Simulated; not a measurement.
# H (Cmcm, 4 atoms in the cell): relaxing the cell for a phonon run, part 2 of 2

Aim: bring H (Cmcm, 4 atoms in the cell) to small forces and stress, as phonons need.

DFT r2SCAN, scalar-relativistic, plane waves, PAW.

So far. Step 2 (A coarse first look): The coarse mesh shows a gap of 9.08 eV and a pressure of 0.2 GPa.

## Step 4: Relaxation, k-mesh 6×6×4

The relaxation is repeated from its end, on the mesh and smearing that suit the cell and gap now reached.

input.yaml

```yaml
crystal:
  lattice:
    - [1.8855793056, -3.1455233731, 0.0]
    - [1.8855793056, 3.1455233731, 0.0]
    - [0.0, 0.0, 7.4064203385]
  atoms:
    - { symbol: H, position: [0.5451792652, 0.4548207348, 0.967865991] }
    - { symbol: H, position: [0.4548207348, 0.5451792652, 0.032134009] }
    - { symbol: H, position: [0.4548207348, 0.5451792652, 0.467865991] }
    - { symbol: H, position: [0.5451792652, 0.4548207348, 0.532134009] }
kpoints:
  mp_grid: { grid: [6, 6, 4] }
hamiltonian:
  xc: r2scan
scf:
  occupations: { method: gaussian, width: 0.02 }
output:
  forces: true
  stress: true
  eigenvalues: true
relax:
  adjacent_minimum: "off"
  f_tol: 0.005
  max_steps: 80
  cell: { stress_tol: 0.05 }
```

Started as:

```bash
dft run input.yaml --threads 4 --pin off --max-ram 7168MiB --backend cpu --events-out ev --progress --plain --runs-dir out
```

Numbers of over 12 decimals in the logs are rounded to 6 here.

What it wrote:

```text
[...]
Crystal: 4 atoms, lattice volume = 87.857 Å³
Basis set: ecut = 500 eV, 2223 PW (Γ), exchange–correlation on 108×108×240 points (64 copies of the dense FFT grid, shifted against one another)
Bands: 6, of which v1, the nominal top of the filled ones, is band 2 counted from 1 (1 counted from 0)
Symmetry: 8 space group operations
[...]
k-points: 39 of 144
[...]
--- Relaxed structure (1 steps of the walk, 1 accepted, 1 SCFs on fresh bases) ---
[...]
cell:  # Å, volume = 87.8569 Å³
    - [1.8855793056, -3.1455233731, 0.0]
    - [1.8855793056, 3.1455233731, 0.0]
    - [0.0, 0.0, 7.4064203385]
  atoms:
    - { symbol: H, position: [0.545179, 0.454821, 0.967866] }
    - { symbol: H, position: [0.454821, 0.545179, 0.032134] }
    - { symbol: H, position: [0.454821, 0.545179, 0.467866] }
    - { symbol: H, position: [0.545179, 0.454821, 0.532134] }
[key lines of the parts left out:]
SCF converged after 3 iterations
Free energy (F): -63.769668 eV
Fermi energy:    -4.627134 eV
P = ⅓ Tr σ = 0.0295 GPa (0.295 kbar)
```

The job ended after 1.8 s (4 threads of Arm Neoverse V2, shared host; peak memory 0.34 GiB).

Little changed from the start: no atom moved by 0.005 Å and no cell edge by 0.1 %.

This step gave:

```yaml
pressure: 0.02952 GPa
gap_on_the_k_mesh: 10.21 eV
```

In this step the volume went from 21.96 to 21.96 Å³/atom.

## Step 5: Tight relaxation

Phonons need a cell at rest on their own settings, so the relaxation is repeated with tight tolerances on forces and stress, using the mesh and the filling of the phonon run that follows.

input.yaml, the sections that differ from step 4:

```yaml
kpoints:
  mp_grid: { grid: [8, 8, 4] }
scf:
  occupations: { method: fixed }
relax:
  adjacent_minimum: "off"
  f_tol: 0.001
  max_steps: 60
  cell: { stress_tol: 0.01 }
# crystal, hamiltonian, output: as in step 4
```

What it wrote:

```text
[...]
Crystal: 4 atoms, lattice volume = 87.857 Å³
Basis set: ecut = 500 eV, 2223 PW (Γ), exchange–correlation on 108×108×240 points (64 copies of the dense FFT grid, shifted against one another)
Bands: 6, of which v1, the nominal top of the filled ones, is band 2 counted from 1 (1 counted from 0)
Symmetry: 8 space group operations
[...]
k-points: 63 of 256
[...]
--- Relaxed structure (48 steps of the walk, 44 accepted, 5 SCFs on fresh bases) ---
[...]
cell:  # Å, volume = 175.9429 Å³
    - [2.369283, -3.852179, 0]
    - [2.369283, 3.852179, 0]
    - [0, 0, 9.638699]
  atoms:
    - { symbol: H, position: [0.538003, 0.461997, 0.976425] }
    - { symbol: H, position: [0.461997, 0.538003, 0.023575] }
    - { symbol: H, position: [0.461997, 0.538003, 0.476425] }
    - { symbol: H, position: [0.538003, 0.461997, 0.523575] }
[key lines of the parts left out:]
SCF converged after 8 iterations
Free energy (F): -63.778663 eV
Fermi energy:    -10.361243 eV
P = ⅓ Tr σ = 0.0080 GPa (0.080 kbar)
```

Run time: 89 s. Hardware: 4 threads; peak memory 0.54 GiB.

Relaxation path (22 of 53):

```tsv
step	energy less that of the first step (eV)	largest force component (eV/Å)	pressure (GPa)	volume (Å³)
1	0.0000	0.0029	0.03	87.86
3	0.0000	0.0579	-0.05	96.41
6	-0.0001	0.0220	0.03	96.94
8	0.0001	0.0267	-0.03	98.94
11	0.0001	0.0013	0.00	99.29
13*	-0.0022	0.0006	0.02	99.27
16	-0.0012	0.0154	0.02	115.76
18	-0.0008	0.0045	0.01	117.51
21	-0.0008	0.0031	0.00	117.73
23	-0.0007	0.0110	-0.01	118.51
26	-0.0005	0.0029	0.00	119.74
28*	-0.0048	0.0011	0.02	119.78
31	-0.0045	0.0035	0.02	124.26
33	-0.0021	0.0197	0.02	142.04
36	-0.0023	0.0013	0.00	146.65
38	-0.0026	0.0003	0.00	145.37
41	-0.0026	0.0001	0.00	145.42
43	-0.0070	0.0027	0.01	151.14
46	-0.0045	0.0514	-0.03	174.99
48	-0.0048	0.0004	0.00	174.74
51	-0.0089	0.0030	0.01	174.74
53*	-0.0090	0.0003	0.01	175.94
```

Relaxation steps marked * repeat the geometry before them on a plane-wave basis chosen anew for their cell, so energy and pressure can jump there. Other such steps can lie between the rows shown. Relaxation steps 6, 20, 45, 50 were tried and not accepted.

Forces are held to the 8 operations that the run works with; a distortion that breaks them can't arise in this run.

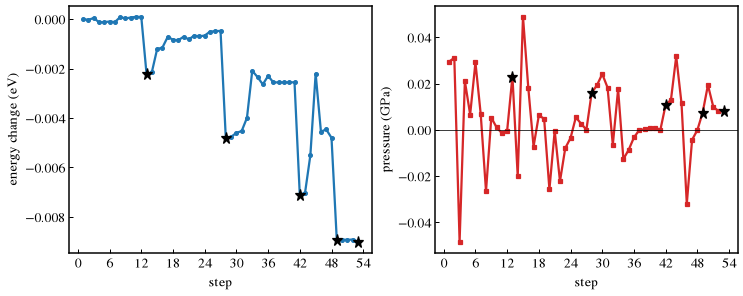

Energy and pressure along the relaxation. Stars mark steps on a basis chosen anew.

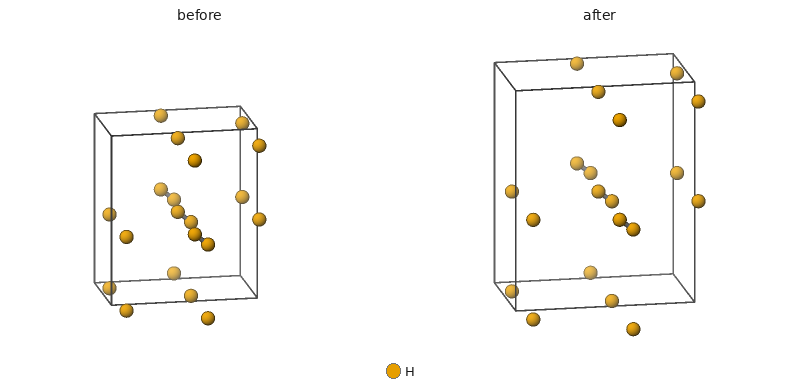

The structure before and after the relaxation, drawn at the same scale. Bonds to atoms that aren't drawn are left out.

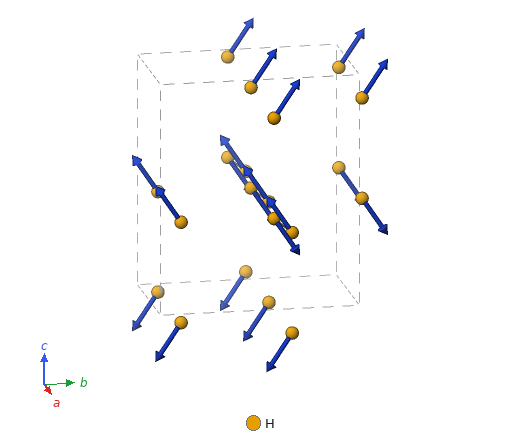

Displacements in the relaxation, exaggerated, measured against the changing cell; the longest in the cell stands for 0.10 Å. Bonds to atoms that aren't drawn are left out. 2×1×1 conventional cells are drawn. Some periodic images of atoms are drawn too.

```tsv
cell as run	before	after	change
a (Å)	3.667	4.522	+23.3 %
b (Å)	3.667	4.522	+23.3 %
c (Å)	7.406	9.639	+30.1 %
γ (°)	118.12	116.81	-1.1 %
volume (Å³/atom)	21.96	43.99	+100.3 %
```

The atoms that moved most (Å, as changes of fractional coordinates times the final cell):

```tsv
atom	dx	dy	dz	length
H4	0.000	0.055	-0.082	0.099
H3	0.000	-0.055	0.082	0.099
H1	0.000	0.055	0.082	0.099
H2	0.000	-0.055	-0.082	0.099
```

The relaxed structure:

```cif
data_structure
_symmetry_space_group_name_H-M 'P 1'
_symmetry_Int_Tables_number 1
_cell_length_a 4.5225
_cell_length_b 4.5225
_cell_length_c 9.6387
_cell_angle_alpha 90.000
_cell_angle_beta 90.000
_cell_angle_gamma 116.813
_cell_volume 175.94
loop_
_atom_site_label
_atom_site_type_symbol
_atom_site_fract_x
_atom_site_fract_y
_atom_site_fract_z
_atom_site_occupancy
H1 H 0.53800 0.46200 0.97643 1
H2 H 0.46200 0.53800 0.02357 1
H3 H 0.46200 0.53800 0.47643 1
H4 H 0.53800 0.46200 0.52357 1
```

Numbers from this step:

- pressure: 0.008036 GPa
- gap on the k-mesh: 11.21 eV
- volume per atom: 43.99 Å³
- direct gap on mesh: 11.29 eV

The largest force component left is 0.32 meV/Å and the pressure is 0.008 GPa, within the tolerances set. The cell now holds 43.99 Å³/atom.

## Step 6: Summary of results

```yaml
space_group_after_relaxation_within_0p01_a: Cmcm
lattice_constant_a: 4.739 Å
lattice_constant_b: 7.704 Å
lattice_constant_c: 9.639 Å
volume_per_atom: 44.0 Å³
gap_on_the_k_mesh: 11.2 eV
```

What this shows: The largest force component left is 0.32 meV/Å and the pressure is 0.008 GPa, within the tolerances set. The cell now holds 43.99 Å³/atom. The relaxation keeps the symmetry of its start, so it says nothing on stability against lower symmetry. Molecules or layers are held here by dispersion, which a functional without a dispersion term lacks, so the volume and the soft modes are poorly fixed (LDA binds such crystals far too tightly, GGAs too loosely).

[Logs are printed without paths, hosts, clocks, repeated set-up lines and the standing remarks that a program may print on its own settings, such as how far it seeks lower states.]

[Hosts, paths, dates, database ids (printed as entryN), source tags and the programs' standing remarks are cut or masked in the printed files.]
